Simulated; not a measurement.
# Single-point calculation of Si₁₆SO₃₁ (part 1 of 2)

- system: Si₁₆SO₃₁ (defect cell, 48 atoms in the cell)
- method: DFT PBE, scalar-relativistic, plane waves, PAW, spin-polarised

The structure derives from an entry of the Crystallography Open Database. Figures and captions count atoms from 1; the log counts them from 0 in places.

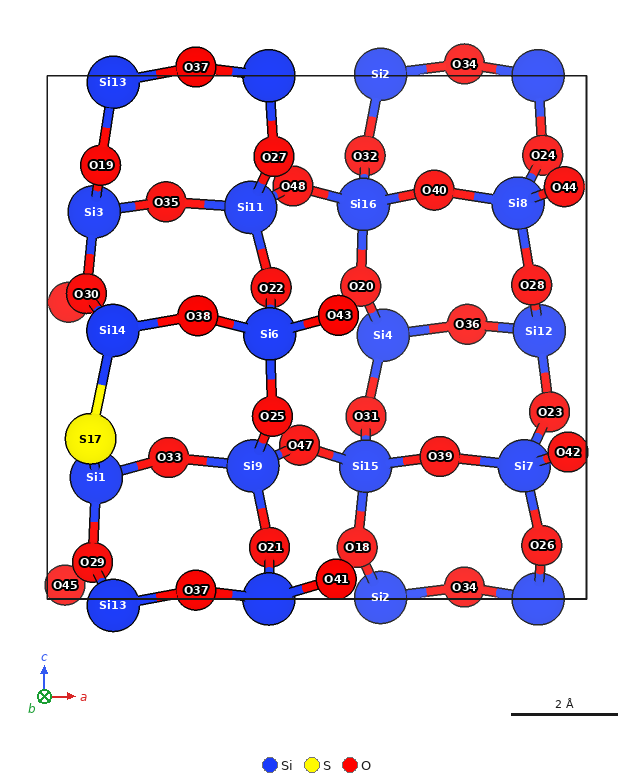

The structure (ball-and-stick view of the cell of the calculation, along the b axis; atoms are numbered from 1 in the order of the input). An atom can appear more than once, as a periodic image. Near neighbours in the periodic cell (some may lie outside the picture): Si has 3 O at 1.62 to 1.64 Å and 1 S at 2.10 Å; Si has 4 O at 1.61 to 1.65 Å; S has 2 Si at 2.10 Å; O has 2 Si at 1.61 to 1.65 Å.

### The input
```yaml
crystal:
  lattice:
    - [10.217, 0.0, 0.0]
    - [0.0, 7.9579, 0.0]
    - [0.0, 0.0, 9.913]
  atoms:
    - { symbol: Si, position: [0.090932053, 0.332417711, 0.2324101969] }
    - { symbol: Si, position: [0.6182154304, 0.895358811, 0.0029582459] }
    - { symbol: Si, position: [0.0869850706, 0.3287451295, 0.740104488] }
    - { symbol: Si, position: [0.6231786354, 0.8945628586, 0.5041975803] }
    - { symbol: Si, position: [0.410874847, 0.1782992934, 0.0001836919] }
    - { symbol: Si, position: [0.4123782312, 0.1736855881, 0.5068156663] }
    - { symbol: Si, position: [0.8845117978, 0.6129157168, 0.2546245934] }
    - { symbol: Si, position: [0.8730691895, 0.5994928488, 0.7567416713] }
    - { symbol: Si, position: [0.3813272615, 0.3913935017, 0.254400959] }
    - { symbol: Si, position: [0.9102140745, 0.8341111607, 0.0002461453] }
    - { symbol: Si, position: [0.377033879, 0.4004218684, 0.7485193953] }
    - { symbol: Si, position: [0.9124889947, 0.8218042722, 0.5127937533] }
    - { symbol: Si, position: [0.1223445638, 0.1177418037, -0.0122458105] }
    - { symbol: Si, position: [0.1216593143, 0.0901644099, 0.5133323925] }
    - { symbol: Si, position: [0.5902855755, 0.6750336418, 0.2539913606] }
    - { symbol: Si, position: [0.5863879832, 0.6749317201, 0.7543349491] }
    - { symbol: S, position: [0.0803508451, 0.0849171709, 0.306322838] }
    - { symbol: O, position: [0.5746620506, 0.7383626367, 0.0986885396] }
    - { symbol: O, position: [0.0987894385, 0.1577892862, 0.8290847295] }
    - { symbol: O, position: [0.5812429129, 0.7352573731, 0.5979404438] }
    - { symbol: O, position: [0.4120502953, 0.3417006211, 0.0986996993] }
    - { symbol: O, position: [0.415167489, 0.346108965, 0.5953251504] }
    - { symbol: O, position: [0.9314348057, 0.7599847696, 0.3577510533] }
    - { symbol: O, position: [0.9187374058, 0.7588362513, 0.8482250228] }
    - { symbol: O, position: [0.4174312936, 0.2305064853, 0.349242881] }
    - { symbol: O, position: [0.9169579885, 0.6750081062, 0.1023885045] }
    - { symbol: O, position: [0.420273505, 0.2453282459, 0.845796987] }
    - { symbol: O, position: [0.8982517657, 0.650270776, 0.60043367] }
    - { symbol: O, position: [0.0837596571, 0.290224858, 0.070205595] }
    - { symbol: O, position: [0.0724822503, 0.2652831676, 0.5838287357] }
    - { symbol: O, position: [0.5911093206, 0.8420790059, 0.3490076882] }
    - { symbol: O, position: [0.5894126979, 0.8431114175, 0.8473520787] }
    - { symbol: O, position: [0.2250836718, 0.4350663049, 0.2705102152] }
    - { symbol: O, position: [0.7735524115, 0.9370950934, 0.0228483843] }
    - { symbol: O, position: [0.2201965299, 0.4404058297, 0.7593240775] }
    - { symbol: O, position: [0.7790183335, 0.9351627716, 0.5251407682] }
    - { symbol: O, position: [0.2754434787, 0.0705568462, 0.0169627832] }
    - { symbol: O, position: [0.2789902258, 0.0664599498, 0.5414253389] }
    - { symbol: O, position: [0.7284435803, 0.5732945597, 0.2724562448] }
    - { symbol: O, position: [0.7175748874, 0.5606146235, 0.7815610952] }
    - { symbol: O, position: [0.5358153452, 0.0630576796, 0.0380555043] }
    - { symbol: O, position: [-0.0343225253, 0.4411568485, 0.2809334668] }
    - { symbol: O, position: [0.5399982929, 0.0611933962, 0.5422431616] }
    - { symbol: O, position: [-0.041158557, 0.4327554319, 0.7881480531] }
    - { symbol: O, position: [0.0327371699, -0.0423000933, 0.026606434] }
    - { symbol: O, position: [0.0394612786, -0.0733694788, 0.5672717196] }
    - { symbol: O, position: [0.4678332006, 0.5550525748, 0.2940435183] }
    - { symbol: O, position: [0.4555756595, 0.5692808078, 0.789545572] }
magnetization:
  spin_polarized: true
basis:
  ecutwfc: 420
  fft_grid_basis: typed
kpoints:
  mp_grid: { grid: [1, 2, 1] }
hamiltonian:
  xc: pbe
  pseudopotentials: { kind: paw }
scf:
  occupations: { method: gaussian, width: 0.05 }
  n_extra_bands: 18
output:
  forces: true
  stress: false
  eigenvalues: true
  bader: false
  write_density: false
  volumetric_format: npy
  populations: true
  band_densities:
    - { e_range: [-2.96, -2.35] }
    - { e_range: [2.35, 2.96] }
    - { e_range: [-2.42, -2.33] }
  dos:
    e_range: [-30, 8]
    de: 0.02
    method: { smearing: { sigma: 0.03, scheme: gaussian } }
    projected: { site_lists: { O: [O], S: [S], Si: [Si] } }
checkpoint:
  read: start.run
  write: ck
  compress: false
  write_wavefunctions: false
  write_every: 100000
```

Run on 4 threads of AMD EPYC (Zen 3), 32 GiB of memory available, shared host.

Launch command:
```bash
dft run input.yaml --threads 4 --pin off --max-ram 10240MiB --backend cpu --events-out ev --progress --plain --runs-dir out
```

### The program's output
```
Warning: checkpoint.read: spin seed differs: saved f0bc3f9c15db…, current 083a080d8c0e…; the loaded state replaces the seed-built initial guess (but the starting_ns of a DFT+U solve that opens without the state's occupation matrices), so the run may converge into the producing seed's basin, or, where the symmetry group that follows from this deck's starting moments and starting_ns does not hold the saved magnetisation, lose that magnetisation at its first build. Where atoms have moved since the state was saved, this difference can also decide whether moments are moved with them. A self-consistent run of this deck without the state starts from its starting moments and, under a DFT+U term, its starting_ns
scf.n_extra_bands = 18 over 128 filled bands (N_el = 256.0): the run solves 146 bands
Engine: dft, x86_64-unknown-linux-gnu
Pseudopotentials: kind: paw
Pseudopotential: Si, paw, valence charge 4, recommended cutoff 420 eV (normal), Si.paw
Pseudopotential: S, paw, valence charge 6, recommended cutoff 420 eV (normal), S.paw
Pseudopotential: O, paw, valence charge 6, recommended cutoff 420 eV (normal), O.paw
Functional definition: PBE
  parameter kappa = 0.804
  parameter beta = 0.06672455060314922
  exchange = pbe_x(kappa = kappa, mu = beta*pi^2/3)
  correlation = pbe_c(beta = beta)
Crystal: 48 atoms, lattice volume = 805.985 Å³
Basis set: ecut = 420 eV, 15793 PW (Γ), exchange–correlation on 144×108×144 points (8 copies of the dense FFT grid, shifted against one another)
Bands: 146, of which v1, the nominal top of the filled ones, is band 128 counted from 1 (127 counted from 0)
Symmetry: 1 space group operations
Space group: P1 (ITA 1), of the structure as read, at distance tolerance 9.3e-5 Å
k-points: 2
Non-local potential: Si, projectors of the file, l = 0: 2, l = 1: 2, l = 2: 2
Non-local potential: S, projectors of the file, l = 0: 2, l = 1: 2, l = 2: 2
Non-local potential: O, projectors of the file, l = 0: 2, l = 1: 2, l = 2: 1
PAW form: soft (Blöchl's): semilocal exchange-correlation on the pseudo side does not see the compensation charge
PAW one-centre angular grid: Si, 110 points (default); XC on 64 Gauss nodes
PAW one-centre angular grid: S, 110 points (default); XC on 64 Gauss nodes
PAW one-centre angular grid: O, 110 points (default); XC on 64 Gauss nodes
Initial density: read from a saved state, or passed on in memory by an earlier SCF of this step, an earlier step, the calling program or the single point that the run made first
Stability of the state it starts from, as read at its close in the collinear treatment: not read negative (Ritz values of 1 − χ₀K, real part plus size of imaginary part, from 0.77 to 0.85, by its mixing steps under no symmetry); its run was given moments
Initial wavefunctions: pseudopotential atomic-orbital guess
Functional: x = pbe(κ = 0.804, μ = 0.2195149727645171), c = pbe(β = 0.06672455060314922)
iter 1 solved again at ethr=8.92e-8 eV; its pass at ethr=3.10e-3 eV (dr2=2.28e-4 eV) is discarded
SCF iter   1: F=—  HF=-28718.081011 eV  |F-HF|=—  |Δ(HF+E_count)|=         —  Δρ=2.08e-7 (↑1.83e-7 ↓2.08e-7)  dr2=6.83e-10  dr2_m=1.76e-11  M=0.000 μB ∫|m|=0.000 μB  β_m=0.30  ethr=8.92e-8  ⟨swp⟩=6.0  Hψ=5412  notcnv=0
eigensolver tolerance schedule: the retry pair's looser diagonalisation over-reported the residual by 334060.14 of it (diagonalisation noise at an unbounded share of the residual, at the tolerance the schedule requests for it); recorded, not acted on — ethr = c·dr2/N_el stays at c = 1.0e-1
preconditioner: auto → Resta (q_TF=auto, 2.254 Å⁻¹)  ε∞=3.0  [insulator: Δε(μ)=4.721 eV  Ē_g=14.865 eV  σ=0.050 eV  W_gap=1.00  n_scr=156 (ndim 8)  ℏωp=20.9 eV  f_vac=0.297  D(μ)=0.00/eV (n_scr^D=0)  ε∞_Penn≈3.0]
spin=Collinear: Resta preconditioning applied to the charge; magnetization (m = ρ↑ − ρ↓) channel mixes plain (no charge-response kernel on spin).
SCF iter   2: F=—  HF=-28718.081715 eV  |F-HF|=—  |Δ(HF+E_count)|=   7.04e-4  Δρ=9.95e-8 (↑9.95e-8 ↓8.28e-8)  dr2=1.50e-10  dr2_m=1.07e-11  M=0.000 μB ∫|m|=0.000 μB  β_m=0.30  ethr=1.00e-12  ⟨swp⟩=13.5  Hψ=3018  notcnv=0
SCF iter   3: F=-28718.081715 eV  HF=-28718.081715 eV  |F-HF|=1.82e-11  |Δ(HF+E_count)|=  2.55e-11  Δρ=6.24e-8 (↑6.24e-8 ↓5.25e-8)  dr2=6.04e-11  dr2_m=6.87e-12  M=0.000 μB ∫|m|=0.000 μB  ethr=1.00e-12  ⟨swp⟩=1.0  Hψ=1184  notcnv=0
SCF 1 converged in 3 iterations: F = -28718.081715 eV  dr2 = 6.04e-11
  greatest PAW one-centre occupation: 0.864 electrons in one spin orbital (limit 2), on the O atom at site 18 (counted from 0), in its partial waves of l = 0
SCF converged after 3 iterations
Magnetization: 0.0000 μB (128.0000 up, 128.0000 down)
Absolute magnetization: 0.0000 μB (∫|ρ↑−ρ↓|, with the PAW one-centre terms)
Spin contamination: 0.0000 ħ² per cell (⟨S²⟩ above its minimum at these occupations)
Per-site moments (μB) at R_I (Å): [(5.8167240178086604e-8, 0.667418808728216), (-3.769139187102233e-9, 0.6665143534758612), (1.079113180942184e-8, 0.668457651800171), (-3.6358464134321448e-9, 0.6680517901837765), (-4.613579263302306e-9, 0.6666026118930604), (1.4766300283971428e-8, 0.6683088540866973), (1.0540796449927895e-8, 0.6681934882798207), (-3.828536188360613e-9, 0.6683900600559286), (1.4270253174695926e-8, 0.6691900054330778), (-3.642070042586658e-9, 0.6654710421054223), (-4.3334590272959094e-9, 0.6670573753769851), (1.84490489122361e-8, 0.6701417600971652), (1.8051272304310107e-8, 0.6662302209738434), (6.219223989706161e-8, 0.6756531112201017), (-3.8461992073816076e-9, 0.6695368488281531), (-1.8601987120709187e-9, 0.6670477010235624), (1.0350743980683334e-7, 0.8643744800864935), (4.8575283633744225e-9, 0.6714473777056617), (6.03126835202917e-9, 0.6694035453428918), (1.5545230764402785e-9, 0.6698238441395692), (4.946577784845444e-9, 0.6698779083648213), (1.0273530438146144e-8, 0.6708419650831882), (-5.019562666199685e-9, 0.6704446840836793), (6.32358470330032e-9, 0.669906295073953), (4.7217531654436696e-9, 0.6711250804081321), (2.4769161652997615e-9, 0.6691515137140862), (6.33365324253597e-9, 0.6697226129309873), (5.196927256924911e-9, 0.6690103508308752), (-2.873576825746534e-7, 0.6782535699541007), (-2.660004994516163e-7, 0.6749017577578761), (3.3933815145605044e-9, 0.6713066416658213), (4.103044609391544e-9, 0.6700874236443283), (-2.7856585216425205e-7, 0.6763663062713344), (5.897439698036999e-9, 0.6737787162447821), (1.151352092174619e-8, 0.6750725427789939), (1.772495222459639e-9, 0.6756235062090161), (9.252140477580202e-9, 0.6742311276175756), (-2.858481821306926e-7, 0.6774342145649274), (4.6556377024540964e-11, 0.674440302513613), (8.395104948826853e-10, 0.6753137393866969), (9.341776737519743e-9, 0.6665143534758612), (-2.4605194596770303e-7, 0.667418808728216), (9.115993666685534e-9, 0.6680517901837765), (9.957956719851787e-9, 0.6683900600559286), (9.088381936074163e-9, 0.6654710421054223), (-2.8021911259318073e-7, 0.6740876251065931), (7.917590346147907e-9, 0.6691900054330778), (7.824687881907251e-9, 0.6670477010235624)]
Free energy (F): -28718.081715 eV
Harris-Foulkes:  -28718.081715 eV  (|F-HF|=1.82e-11)
Internal energy: -28718.081715 eV  (E = F + TS)
E sigma→0 (E₀):  -28718.081715 eV
Fermi energy:    3.427727 eV
--- Per-component energies (eV) ---
  E_band       = -1686.877179
  E_kinetic    = 6353.481430
  E_local      = -21650.824717  (includes V_loc(G=0)·N_el)
  E_nonlocal   = 1899.959654
  E_hartree    = 8341.379716
  E_xc         = -3289.011760
  E_vxc        = -3783.359678  (∫ρ·V_xc dr)
  E_paw        = -13737.006670  (= ΣΔE_a)
  E_vpaw       = -1188.972727  (= ΣTr[D̂ρ^β])
  E_aug_tail   = 0.079935  (compensation charges beyond the density's cutoff)
  E_ewald      = -6636.139302
  E_smearing   = -0.000000  (= −TS)
  E_closure    = -0.000000  (closes the sum)
  Σ components = -28718.081715   (vs F -28718.081715, Δ=0.00e0)
```

The run behind this (48 atoms in its input, 3 SCF iterations) took 15 s of wall time on 4 threads of AMD EPYC 7R43 (Zen 3). The machine was shared with other jobs. The program was a development build.
